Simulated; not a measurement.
**LaRhSi3: single-point calculation**

- system: LaRhSi3 (5 atoms in the cell)
- method: DFT PBEsol, scalar-relativistic, plane waves, PAW, no spin polarisation

The structure derives from a Materials Project entry. Figures and captions count atoms from 1; the log counts them from 0 in places.

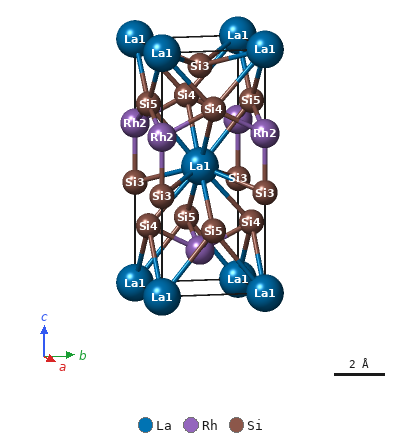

The structure (ball-and-stick view of the cell 2 times as large as that of the calculation, set on its symmetry axes, seen slightly off an axis; atoms are numbered from 1 in the order of the input). An atom can appear more than once, as a periodic image.

Input:
```yaml
crystal:
  lattice:
    - [-2.14196042, 2.14196042, 4.95102577]
    - [2.14196042, -2.14196042, 4.95102577]
    - [2.14196042, 2.14196042, -4.95102577]
  atoms:
    - { symbol: La, position: [0.99949889, 0.99949889, 0.0] }
    - { symbol: Rh, position: [0.65453058, 0.65453058, 0.0] }
    - { symbol: Si, position: [0.41193168, 0.41193168, 0.0] }
    - { symbol: Si, position: [0.26201892, 0.76201892, 0.5] }
    - { symbol: Si, position: [0.76201892, 0.26201892, 0.5] }
basis:
  ecutwfc: 420
kpoints:
  mp_grid: { grid: [6, 6, 6] }
hamiltonian:
  xc: pbesol
scf:
  occupations: { method: gaussian, width: 0.1 }
output:
  forces: true
  stress: true
  eigenvalues: true
```

Run on 8 threads of Intel Xeon (Granite Rapids), 32 GiB of memory available, shared host.

Launched with:
```bash
dft run input.yaml --threads 8 --pin off --max-ram 14336MiB --backend cpu --events-out ev --progress --plain --runs-dir out
```

What the program printed:
```
Engine: dft, x86_64-unknown-linux-gnu
Pseudopotentials: kind: paw
Pseudopotential: La, paw, valence charge 11, recommended cutoff 420 eV (normal), La.paw
Pseudopotential: Rh, paw, valence charge 17, recommended cutoff 420 eV (normal), Rh.paw
Pseudopotential: Si, paw, valence charge 4, recommended cutoff 420 eV (normal), Si.paw
Functional definition: PBEsol
  exchange = pbesol_x
  correlation = pbesol_c
Crystal: 5 atoms, lattice volume = 90.861 Å³
Basis set: ecut = 420 eV, 1761 PW (Γ), exchange–correlation on 80×80×80 points (8 copies of the dense FFT grid, shifted against one another)
Bands: 25, of which v1, the nominal top of the filled ones, is band 20 counted from 1 (19 counted from 0)
Symmetry: 8 space group operations
Space group: I4mm (ITA 107), of the structure as read, at distance tolerance 4.5e-5 Å
k-points: 30 of 216 (time reversal used)
Non-local potential: La, projectors of the file, l = 0: 3, l = 1: 2, l = 2: 2, l = 3: 3
Non-local potential: Rh, projectors of the file, l = 0: 3, l = 1: 2, l = 2: 2, l = 3: 1
Non-local potential: Si, projectors of the file, l = 0: 2, l = 1: 2, l = 2: 2
PAW form: soft (Blöchl's): semilocal exchange-correlation on the pseudo side does not see the compensation charge
PAW frozen core: La, regenerated for the run's functional, and the local potential with it (the file was generated under x = pbe(κ = 0.804, μ = 0.2195149727645171), c = pbe(β = 0.06672455060314922))
PAW frozen core: Rh, regenerated for the run's functional, and the local potential with it (the file was generated under x = pbe(κ = 0.804, μ = 0.2195149727645171), c = pbe(β = 0.06672455060314922))
PAW frozen core: Si, regenerated for the run's functional, and the local potential with it (the file was generated under x = pbe(κ = 0.804, μ = 0.2195149727645171), c = pbe(β = 0.06672455060314922))
PAW one-centre angular grid: La, 590 points (default); XC on 64 Gauss nodes
PAW one-centre angular grid: Rh, 590 points (default); XC on 64 Gauss nodes
PAW one-centre angular grid: Si, 110 points (default); XC on 64 Gauss nodes
Initial density: superposition of atomic densities (neutral atoms: chi_scale 0, normalization atom), corrected by the library's trained network
Initial wavefunctions: pseudopotential atomic-orbital guess
Functional: x = pbesol(κ = 0.804, μ = 0.12345679012345678), c = pbesol(β = 0.046)
SCF iter   1: F=—  HF=-14369.022262 eV  |F-HF|=—  |Δ(HF+E_count)|=         —  Δρ=6.10e-3  dr2=4.98e-2  ethr=1.77e-3  ⟨swp⟩=5.5  Hψ=3413  notcnv=0
preconditioner: auto → Kerker (q_TF=auto, 2.380 Å⁻¹)  [metal: Δε(μ)=0.075 eV  Ē_g=8.249 eV  σ=0.100 eV  W_gap=0.37  n_scr=14 (ndim 8)  ℏωp=21.3 eV  f_vac=0.000  D(μ)=2.07/eV (n_scr^D=10)]
SCF iter   2: F=—  HF=-14369.015899 eV  |F-HF|=—  |Δ(HF+E_count)|=   6.36e-3  Δρ=2.90e-3  dr2=1.44e-2  ethr=1.25e-4  ⟨swp⟩=2.3  Hψ=1371  notcnv=0  defer=17
SCF iter   3: F=—  HF=-14369.014089 eV  |F-HF|=—  |Δ(HF+E_count)|=   1.81e-3  Δρ=1.65e-3  dr2=4.38e-3  ethr=3.61e-5  ⟨swp⟩=2.5  Hψ=1080  notcnv=0  defer=17
SCF iter   4: F=—  HF=-14369.013072 eV  |F-HF|=—  |Δ(HF+E_count)|=   1.02e-3  Δρ=3.04e-4  dr2=1.27e-4  ethr=1.10e-5  ⟨swp⟩=2.0  Hψ=1066  notcnv=0  defer=17
SCF iter   5: F=—  HF=-14369.013050 eV  |F-HF|=—  |Δ(HF+E_count)|=   2.21e-5  Δρ=1.27e-4  dr2=1.93e-5  ethr=3.18e-7  ⟨swp⟩=2.1  Hψ=1138  notcnv=0  defer=17
SCF iter   6: F=—  HF=-14369.013051 eV  |F-HF|=—  |Δ(HF+E_count)|=   7.46e-7  Δρ=2.43e-5  dr2=8.39e-7  ethr=4.82e-8  ⟨swp⟩=2.0  Hψ=1065  notcnv=0  defer=9
SCF iter   7: F=-14369.013051 eV  HF=-14369.013051 eV  |F-HF|=1.34e-8  |Δ(HF+E_count)|=   1.34e-7  Δρ=5.27e-6  dr2=3.27e-8  ethr=2.50e-10  ⟨swp⟩=8.9  Hψ=3676  notcnv=0
SCF 1 converged in 7 iterations: F = -14369.013051 eV  dr2 = 3.27e-8
  greatest PAW one-centre occupation: 1.000 electrons in one spin orbital (limit 2), on the Rh atom at site 1 (counted from 0), in its partial waves of l = 0
SCF converged after 7 iterations
Free energy (F): -14369.013051 eV
Harris-Foulkes:  -14369.013051 eV  (|F-HF|=1.34e-8)
Internal energy: -14369.002476 eV  (E = F + TS)
E sigma→0 (E₀):  -14369.007763 eV
Entropy (-TS):   -0.010575 eV (-2.115 meV/atom)
Fermi energy:    12.728898 eV
--- Per-component energies (eV) ---
  E_band       = -191.575894
  E_kinetic    = 891.445138
  E_local      = -3086.527564  (includes V_loc(G=0)·N_el)
  E_nonlocal   = 528.864030
  E_hartree    = 1194.875226
  E_xc         = -526.924343
  E_vxc        = -570.873303  (∫ρ·V_xc dr)
  E_paw        = -10349.133220  (= ΣΔE_a)
  E_vpaw       = -344.230488  (= ΣTr[D̂ρ^β])
  E_aug_tail   = 0.000884  (compensation charges beyond the density's cutoff)
  E_ewald      = -3022.143018
  E_core_change = 0.540391  (= ΣΔE_core)
  E_smearing   = -0.010575  (= −TS)
  E_closure    = 0.000000  (closes the sum)
  Σ components = -14369.013051   (vs F -14369.013051, Δ=0.00e0)
--- Forces (eV/Å), atoms counted from 1 ---
  atom   1  La     0.00000000    -0.00000000    -0.01334925
  atom   2  Rh     0.00000000     0.00000000     0.02756546
  atom   3  Si    -0.00000000    -0.00000000     0.23021164
  atom   4  Si    -0.00000000    -0.00000000    -0.12223339
  atom   5  Si     0.00000000     0.00000000    -0.12223339
  max |Σ_I F_I| component: 3.89e-5 eV/Å
--- Stress (GPa, compression-positive) ---
       -3.960512       0.000000      -0.000000
        0.000000      -3.960512      -0.000000
       -0.000000      -0.000000      -4.266810
  P = ⅓ Tr σ = -4.0626 GPa (-40.626 kbar)
--- Band table (eV; the first three rows and the last of 30) ---
  k-point 0: bands = ["-65.8963", "-33.8590", "-33.8590", "-33.8373", "-19.6085", "-3.5633", "-3.3091", "-3.3091", "1.2188", "6.2780", "6.4059", "7.7910", "7.7910", "9.1726", "9.4653", "9.7712", "10.1558", "10.9994", "10.9994", "12.9477", "12.9477", "13.8580", "14.0734", "14.8140", "14.9286"]
  k-point 1: bands = ["-65.8963", "-33.8595", "-33.8595", "-33.8371", "-19.5999", "-3.5454", "-3.4199", "-3.3823", "1.7221", "5.5860", "6.1878", "7.5416", "8.1774", "9.3880", "9.5991", "9.9437", "10.1903", "10.9529", "11.3428", "11.7219", "12.4920", "14.1377", "14.6889", "14.8481", "14.8635"]
  k-point 2: bands = ["-65.8962", "-33.8605", "-33.8605", "-33.8368", "-19.5835", "-3.5850", "-3.5240", "-3.4932", "2.8774", "4.6876", "5.6024", "7.6067", "8.5029", "8.8538", "9.1312", "9.7721", "10.4290", "10.8311", "10.8716", "11.1617", "14.3223", "14.4039", "14.7423", "14.8534", "15.0298"]
  k-point 29: bands = ["-65.8963", "-33.8590", "-33.8590", "-33.8373", "-19.6062", "-3.7374", "-3.3156", "-3.3156", "2.1153", "5.0325", "6.1016", "8.2032", "8.2032", "8.3537", "9.8359", "10.2998", "10.2998", "10.4788", "12.4388", "13.4723", "13.4723", "14.1193", "14.1668", "14.6832", "14.8295"]
```

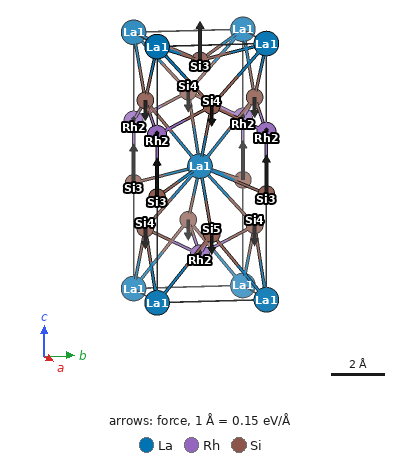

Forces on the atoms as black arrows (ball-and-stick view of the cell 2 times as large as that of the calculation, set on its symmetry axes, seen slightly off an axis; atoms are numbered from 1 in the order of the input); the smallest are left out. The largest act on Si3 (0.23 eV/Å); Si4, Si5 (0.12 eV/Å). The geometry is not a stationary point of this energy.

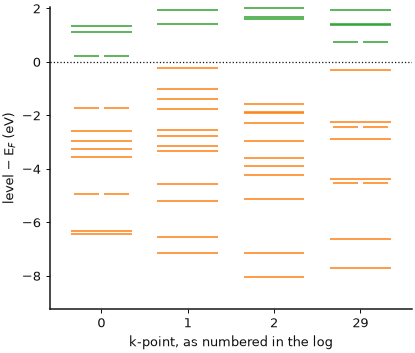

Kohn–Sham levels near the Fermi level (dotted) at the few k-points that the log prints; levels within 0.02 eV of each other stand side by side. The system is metallic on the full mesh.

Key numbers:

```json
{"quantity": "outcome", "value": "converged"}
{"quantity": "space group (tolerance 0.01 Å)", "value": "I4mm (107)"}
{"quantity": "electrons treated", "value": "40"}
{"quantity": "free energy", "value": "−14369.0131 eV"}
{"quantity": "Fermi energy", "value": "12.729 eV"}
{"quantity": "gap on the k-point mesh", "value": "none (metallic)"}
{"quantity": "pressure", "value": "−4.06 GPa"}
{"quantity": "largest force (length of the vector)", "value": "0.230 eV/Å"}
{"quantity": "wall time", "value": "0.79 s (CPU time 4.5 s)"}
{"quantity": "peak memory", "value": "0.51 GiB"}
```
